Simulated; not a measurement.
# Structure of TlAgI₂

TlAgI₂ in the tetragonal space group I4/mcm, a = 8.515 Å and c = 7.864 Å. The picture shows the structure after relaxing cell and atoms with PBE.

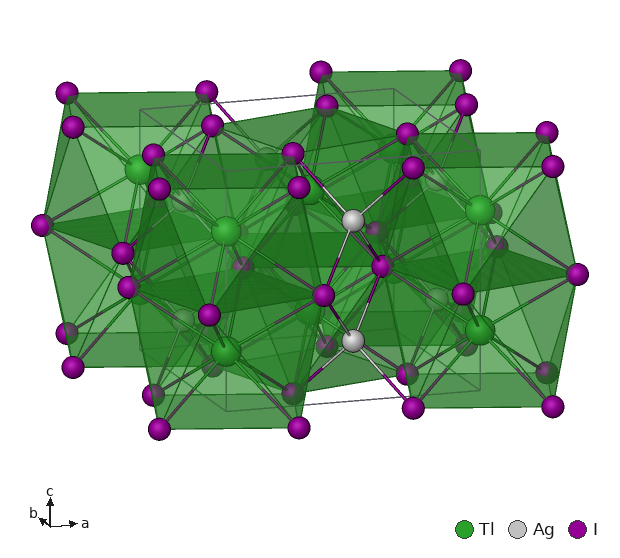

The Tl atoms sit inside the shaded polyhedra. The frame is the conventional cell. Atoms beyond the cell are drawn where they complete the neighbours of those inside.

Around each Tl lie eight I, at the corners of a square antiprism, 3.70 Å away. Each Ag has four I neighbours, 2.90 Å away. The TlI₈ square antiprisms share faces, edges and corners with one another. Each I is bound to two Ag and four Tl. Taken together, the bonds run through the whole crystal in three dimensions.

The conventional cell holds 4 formula units in 570.2 Å³, which makes a density of 6.59 g/cm³.

Measured cost: 13 s on 8 threads of Arm Neoverse V1, shared host (cell relaxation, PBE, TlAgI2, 8 atoms, k-mesh 4×4×4, cutoff 420 eV).
